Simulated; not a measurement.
# Absorption coefficient of CdS

Greenockite (CdS) in the hexagonal space group P6₃mc, a = 4.150 Å and c = 6.737 Å. The program computed the response with PBEsol and spin–orbit coupling, from independent transitions between the bands, on a mesh of 9 × 9 × 5 k-points with the bands interpolated in between, with Gaussian lines of 0.17 eV full width. The curve follows from the dielectric function for the field along the optic axis.

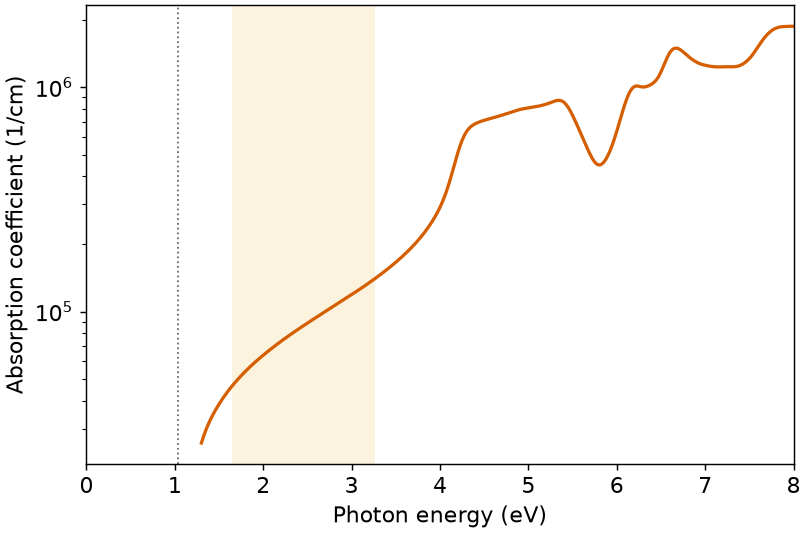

The dotted line marks the smallest vertical gap, 1.04 eV. The absorption curve is drawn from 1.3 eV on, since nearer the gap the width of the lines shapes it. At 2.5 eV the coefficient is 89000 per cm, so the intensity falls to 1/e within 113 nm. Visible light is shaded.

The attraction between electron and hole is left out; it would move strength to lower energies. Local fields are left out too. PBEsol as a rule gives too small a gap, so direct absorption probably starts at a higher energy in the real crystal.

Cost of the run (SCF, optical response and bands, PBEsol, spin-orbit, CdS, 4 atoms, k-mesh 6×6×4, cutoff 420 eV, dense mesh 9×9×5): 12 min of wall time on 4 threads of Arm Neoverse N1, shared host.
